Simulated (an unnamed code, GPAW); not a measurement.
**Energy-loss spectra of InGaSe2 (model structure) at finite momentum**

What would EELS show for InGaSe2 (model structure) at finite q? The structure is a model built here, which may or may not match a known phase. The cell is first relaxed with the unnamed code.

Program: GPAW 26.7.0. Level of theory: DFT, revPBE, plane-wave PAW (GPAW data sets), scalar-relativistic, RPA, finite momentum transfer. Results are calculated unless marked as measured.

**1. Set-up**

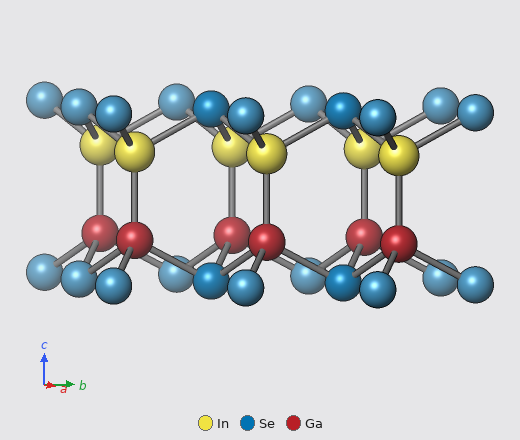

Start, viewed from the side, with the c axis up; indium yellow, selenium blue, gallium red. 1×2×1 cells are drawn. Some periodic images of atoms are drawn too.

The cell holds 4 atoms: 1 In, 2 Se and 1 Ga. Cell: a = 3.915 Å, b = 3.915 Å, c = 33.643 Å, α = 90.0°, β = 90.0°, γ = 60.0°. The Ga of the upper face replaced by In in a single layer of GaSe. Vacuum lies along c. The height across the vacuum is the one that the program set for its solve, not the one typed.

**2. Relaxation**

Spectra hang on bond lengths, so the cell is first brought to its minimum.

This step: DFT, revPBE, plane-wave PAW, default files, scalar-relativistic, relaxation (unnamed code).

Input file input.yaml:

```yaml
crystal:
  lattice:
    - [3.9145426182, 0.0, 0.0]
    - [1.9572713091, 3.3900933516, 0.0]
    - [0.0, 0.0, 20.74487116]
  atoms:
    - { symbol: In, position: [0.0, 0.0, 0.56086534] }
    - { symbol: Se, position: [0.6666666667, 0.6666666667, 0.61861566] }
    - { symbol: Se, position: [0.6666666667, 0.6666666667, 0.38138434] }
    - { symbol: Ga, position: [0.0, 0.0, 0.43908341] }
  periodic: [true, true, false]
kpoints:
  mp_grid: { grid: [7, 7, 1] }
scf:
  occupations: { method: fermi_dirac, width: 0.05 }
hamiltonian:
  xc: revpbe
output:
  forces: true
  stress: true
relax:
  f_tol: 0.02
  max_steps: 50
  cell: {}
```

Started as:

```bash
$ dft run input.yaml --threads 1 --pin off --max-ram 4096MiB --backend cpu --events-out ev --progress --plain --runs-dir out
```

Numbers of over 12 decimals in the logs are rounded to 6 here.

Log:

```text
[...]
cell:  # Å, volume = 463.2011 Å³
    - [3.987257, 0, 0]
    - [1.993629, 3.453066, 0]
    - [0, 0, 33.642666]
  atoms:
    - { symbol: In, position: [1.7898959879568024e-17, 0, 0.346432] }
    - { symbol: Se, position: [0.666667, 0.666667, 0.386253] }
    - { symbol: Se, position: [0.666667, 0.666667, 0.233589] }
    - { symbol: Ga, position: [1.0906624836766526e-17, 0, 0.266942] }
[key lines of the parts left out:]
SCF converged after 10 iterations
Free energy (F): -20339.874382 eV
Fermi energy:    -5.098084 eV
P = ½ c Tr σ = 0.0119 N/m
```

The job ended after 69 s (1 thread of Arm Neoverse V1, shared host; peak memory 0.58 GiB).

With the open boundary the program solves in a cell lengthened to 33.6 Å along the normal; volumes below are of that cell.

Step by step:

```csv
step,energy less that of the first step (eV),largest force component (eV/Å),volume (Å³)
1,0.0000,1.4030,446.46
2,-0.1863,0.5718,453.92
3,-0.2135,0.0749,458.30
4,-0.2152,0.0214,461.34
5,-0.2154,0.0072,463.20
6*,-0.2162,0.0071,463.20
```

Relaxation steps marked * repeat the geometry before them on a plane-wave basis chosen anew for their cell, so energy and pressure can jump there.

The run keeps the 6 symmetry operations that it works with, so distortions that break them were not tested.

```csv
cell as run,before,after,change
a (Å),3.915,3.987,+1.9 %
b (Å),3.915,3.987,+1.9 %
```

The atoms that moved most (Å, along periodic axes as changes of fractional coordinates times the final cell, across vacuum about the mean position):

```csv
atom,dx,dy,dz,length
Se2,0.000,0.000,0.161,0.161
Ga4,0.000,0.000,-0.128,0.128
Se3,0.000,0.000,-0.053,0.053
In1,0.000,0.000,0.020,0.020
```

The relaxed structure:

```cif
data_structure
_symmetry_space_group_name_H-M 'P 1'
_symmetry_Int_Tables_number 1
_cell_length_a 3.9873
_cell_length_b 3.9873
_cell_length_c 33.6427
_cell_angle_alpha 90.000
_cell_angle_beta 90.000
_cell_angle_gamma 60.000
_cell_volume 463.20
loop_
_atom_site_label
_atom_site_type_symbol
_atom_site_fract_x
_atom_site_fract_y
_atom_site_fract_z
_atom_site_occupancy
In1 In 0.00000 0.00000 0.34643 1
Se2 Se 0.66667 0.66667 0.38625 1
Se3 Se 0.66667 0.66667 0.23359 1
Ga4 Ga 0.00000 0.00000 0.26694 1
```

The relaxation ends with a largest force component of 0.0071 eV/Å.

**3. Ground state**

The self-consistent density comes first; it also tells whether there is a gap, which decides the occupations and the need for a Drude term.

This step: DFT, revPBE, plane-wave PAW (GPAW data sets), scalar-relativistic, ground state (GPAW 26.7.0).

The cell differs from the one that the last finished run ended in (c 33.643 → 20.745 Å).

Input file gs.py:

```python
from ase import Atoms
from ase.dft.bandgap import bandgap
from gpaw import GPAW, PW, FermiDirac

atoms = Atoms(['In', 'Se', 'Se', 'Ga'],
              cell=[[3.987257418903, -0.000000000029, 0.000000000000],
                    [1.993628709476, 3.453066216183, 0.000000000000],
                    [0.000000000000, 0.000000000000, 20.744871160000]],
              scaled_positions=[[0.000000000000, 0.000000000000, 0.559211514800],
                                [0.666666666667, 0.666666666667, 0.623790443300],
                                [0.666666666667, 0.666666666667, 0.376209556700],
                                [0.000000000000, 0.000000000000, 0.430298862300]],
              pbc=[True, True, False])
atoms.calc = GPAW(mode=PW(500), xc='revPBE', kpts={'size': (7, 7, 1), 'gamma': True},
                  occupations=FermiDirac(0.05), maxiter=150, txt='gs.txt')
print('energy (eV)', atoms.get_potential_energy())
print('Fermi level (eV)', atoms.calc.get_fermi_level())
print('valence electrons', atoms.calc.get_number_of_electrons())
print('gap (eV)', bandgap(atoms.calc, output=None)[0])
print('direct gap (eV)', bandgap(atoms.calc, direct=True, output=None)[0])
atoms.calc.write('gs.gpw')
```

Started as:

```bash
$ OMP_NUM_THREADS=1 python gs.py
```

Log:

```text
__  _  _
 | _ |_)|_||  |
 |__||  | ||/\| - 26.7.0

Versions:
  Python: 3.12.14
  ASE:    3.29.0
  Numpy:  2.5.5
  Scipy:  1.18.1
  Libxc:  7.0.0

Input parameters:
  mode=PW(ecut=500.0),
  kpts=MonkhorstPack(size=(7, 7, 1), gamma=True),
  maxiter=150,
  occupations=Occupations(name='fermi-dirac', width=0.05, fixmagmom=False),
  xc=XC(name='revPBE')

Diagonalizing LCAO Hamiltonian
Converting LCAO to pw mode

[...]
|         19 |         3.361 |     0.000 |
|         20 |         4.098 |     0.000 |

Gap: 1.294 eV
Transition (v -> c):
  (s=0, k=1, n=13, [0.14, 0.14, 0.00]) -> (s=0, k=0, n=14, [0.00, 0.00, 0.00])
Direct/indirect transitions are different
Direct gap: 1.378 eV
Transition at: (s=0, k=0, n=13, [0.00, 0.00, 0.00])
vacuum-level: 3.717  # V

--- standard output ---
energy (eV) -13.794367
Fermi level (eV) -1.387462
valence electrons 28.0
gap (eV) 1.293982
direct gap (eV) 1.377866
[key lines of the parts left out:]
Converged in 11 steps
Free energy:     -13.794368
dipole moment: (-32.817426, -18.947149, -0.014735)  # |e|*Ang
```

Numbers from this step:

| Item | Value |
| --- | --- |
| energy | -13.79 eV |
| Fermi energy | -1.387 eV |
| gap on the k-mesh | 1.294 eV |
| direct gap on the mesh | 1.378 eV |
| electrons | 28 |

There is a gap, 1.29 eV on this mesh (points off the mesh can give less).

**4. Bands for the response**

At the fixed density, many empty bands are solved on the mesh of the response, since the spectrum sums over them.

This step: DFT, revPBE, plane-wave PAW (GPAW data sets), scalar-relativistic, bands at fixed density (GPAW 26.7.0).

Input file nscf.py:

```python
from ase.dft.bandgap import bandgap
from gpaw import GPAW, FermiDirac

calc = GPAW('gs.gpw').fixed_density(kpts={'size': (18, 18, 1), 'gamma': True}, nbands=67, convergence={'bands': 61},
                                    occupations=FermiDirac(0.001), txt='nscf.txt')
print('gap (eV)', bandgap(calc, output=None)[0])
print('direct gap (eV)', bandgap(calc, direct=True, output=None)[0])
print('top band over the Fermi level (eV)', min(calc.get_eigenvalues(kpt=k)[60] for k in range(len(calc.get_ibz_k_points()))) - calc.get_fermi_level())
calc.write('full.gpw', mode='all')
```

Started as:

```bash
$ OMP_NUM_THREADS=1 python nscf.py
```

Log:

```text
Diagonalizing LCAO Hamiltonian
Converting LCAO to pw mode
convergence criteria:
- Maximum integral of absolute [eigenst]ate change: 4e-08 eV^2 / valence electron
maximum number of iterations: 150

SCF iterations
|iter     |      energy | eigst |  dens |
|iter:   1||             | +3.61 |       |
|iter:   2||             | +2.19 |       |
|iter:   3||             | +1.20 |       |
[...]
|iter:  14||             | -6.50 |       |
|iter:  15||             | -6.98 |       |
|iter:  16||             | -7.45c|       |
SCF steps: 16
  __  _  _
 | _ |_)|_||  |
 |__||  | ||/\| - 26.7.0

Versions:
  Python: 3.12.14
  ASE:    3.29.0
  Numpy:  2.5.5
  Scipy:  1.18.1
  Libxc:  7.0.0

Input parameters:
  mode=PW(ecut=500.0),
  convergence={'bands': 61},
  gpts=array([ 21,  21, 108]),
  kpts=MonkhorstPack(size=(18, 18, 1), gamma=True),
  maxiter=150,
  nbands=67,
  occupations=Occupations(name='fermi-dirac', width=0.001, fixmagmom=False),
  parallel={},
  xc=XC(name='revPBE')

--- standard output ---
gap (eV) 1.291812
direct gap (eV) 1.377866
top band over the Fermi level (eV) 17.707360
```

Numbers from this step:

```
gap on the k-mesh : 1.292 eV
```

**5. Loss at finite momentum**

The inverse dielectric function at finite momentum is what electrons and inelastic X-rays measure.

This step: DFT, revPBE, plane-wave PAW (GPAW data sets), scalar-relativistic, RPA, finite momentum transfer (GPAW 26.7.0).

Input file eels.py:

```python
import numpy as np
from gpaw.response.df import DielectricFunction

df = DielectricFunction('full.gpw', frequencies={'type': 'nonlinear', 'domega0': 0.03, 'omega2': 8},
                        ecut=80,
                        eta=0.05,
                        nbands=61,
                        truncation='2D',
                        txt='df.txt')
for i, q_c in enumerate([[0.0555555556, 0.0555555556, 0.0000000000], [0.1111111111, 0.1111111111, 0.0000000000], [0.2222222222, 0.2222222222, 0.0000000000], [0.3333333333, 0.3333333333, 0.0000000000], [0.5000000000, 0.5000000000, 0.0000000000]]):
    df.get_eels_spectrum(xc='RPA', q_c=np.array(q_c), filename=f'eels_{i}.csv')
```

Started as:

```bash
$ OMP_NUM_THREADS=1 python eels.py
```

Log:

```text
Using integrator: PointIntegrator
NonLinearFrequencyDescriptor(from 0.000 to 33.644 eV, 410 points)
Nonperiodic BCs:  [False False  True]
Using integrator: PointIntegrator
NonLinearFrequencyDescriptor(from 0.000 to 33.644 eV, 410 points)
Nonperiodic BCs:  [False False  True]

Calculating chi0 body with:
    Ground state adapter containing:
    Number of spins: 1
    Number of kpoints: 324
    Number of irreducible kpoints: 37
    Number of completely occupied states: 14
    Number of partially occupied states: 14

    Linear response parametrization:
    q_c: [0.0555555556, 0.0555555556, 0.0]
    Number of frequency points: 410
    Planewave cutoff: 80.0
    Number of bands: 61
    Number of planewaves: 433
    Broadening (eta): 0.05

Integrating chi0 body.

Symmetries of q_c:
    Direct symmetries (Uq -> q): 2
    Indirect symmetries (TUq -> q): 0
In total 2 allowed symmetries.

171 groups of equivalent kpoints. 47.222222% reduction.

Integral kind: spectral function
```

This step gave:

| Item | Value |
| --- | --- |
| centre of weight of the strongest loss peak in the window | 9.321 eV |

The loss function −Im 1/ε(q,E) has structure finer than the step of the table below, so its rows give means over 1 eV, whole bins alone (the curve runs from 0 to 17.6 eV). Peaks (eV: height): q = 0.10 Å⁻¹ 5.6: 0.749, 8.3: 1.80, 10.0: 1.61; q = 0.20 Å⁻¹ 11.8: 1.29; q = 0.40 Å⁻¹ 14.1: 0.888; q = 0.61 Å⁻¹ 14.2: 0.675, 16.6: 0.554.

The momentum lies along (0.87, 0.50, 0.00); shown as far as the bands summed reach, 18 eV; for a sheet the height is as the program scales it. Table of loss function −Im 1/ε(q,E) by energy loss; means over each step:

```csv
energy loss (eV),q = 0.10 Å⁻¹,q = 0.20 Å⁻¹,q = 0.40 Å⁻¹,q = 0.61 Å⁻¹,q = 0.91 Å⁻¹
1,0.00255,0.00126,6.4e-4,4.4e-4,3.4e-4
2,0.0352,0.0125,0.00451,0.00396,0.00339
3,0.0912,0.0450,0.0259,0.0228,0.0214
4,0.192,0.0811,0.0493,0.0447,0.0340
5,0.542,0.232,0.108,0.0817,0.0687
6,0.604,0.294,0.173,0.122,0.0930
7,0.893,0.371,0.205,0.155,0.0888
8,1.51,0.627,0.294,0.196,0.126
9,1.53,0.829,0.372,0.239,0.161
10,1.46,0.971,0.438,0.271,0.184
11,1.24,1.08,0.521,0.311,0.199
12,0.929,1.21,0.663,0.377,0.228
13,0.526,0.901,0.800,0.501,0.282
14,0.350,0.585,0.836,0.635,0.313
15,0.299,0.426,0.594,0.558,0.306
16,0.288,0.386,0.525,0.504,0.310
17,0.243,0.328,0.461,0.525,0.410
```

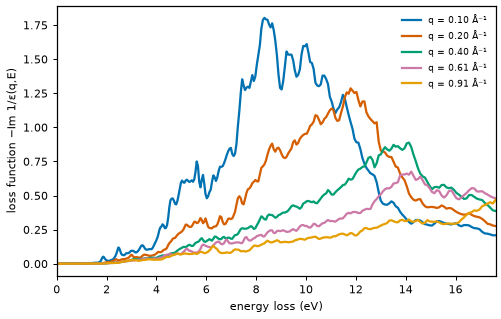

Loss function −Im 1/ε(q,E) against energy loss.

**6. Results**

| Quantity | Value |
| --- | --- |
| centre of weight of the strongest loss peak in the window (loss at finite momentum, q = 0.10 per Å) | 9.32 eV |

What this shows: At q = 0.10 Å⁻¹ the loss function has distinct maxima near 8.3 eV, 9.2 eV, 10.0 eV and 11.5 eV. Heights and fine structure depend on the k-mesh and the broadening typed. The window ends at 18 eV, and stronger loss can lie above it. Excitons are missing, and the revPBE gap sets the onset of loss too low as a rule.

[Machine, clock and banner lines and Python warnings are left out of the logs.]

[Logs are printed without paths, hosts, clocks, repeated set-up lines and the standing remarks that a program may print on its own settings, such as how far it seeks lower states.]

[Hosts, paths, dates, database ids (printed as entryN), source tags and the programs' standing remarks are cut or masked in the printed files.]
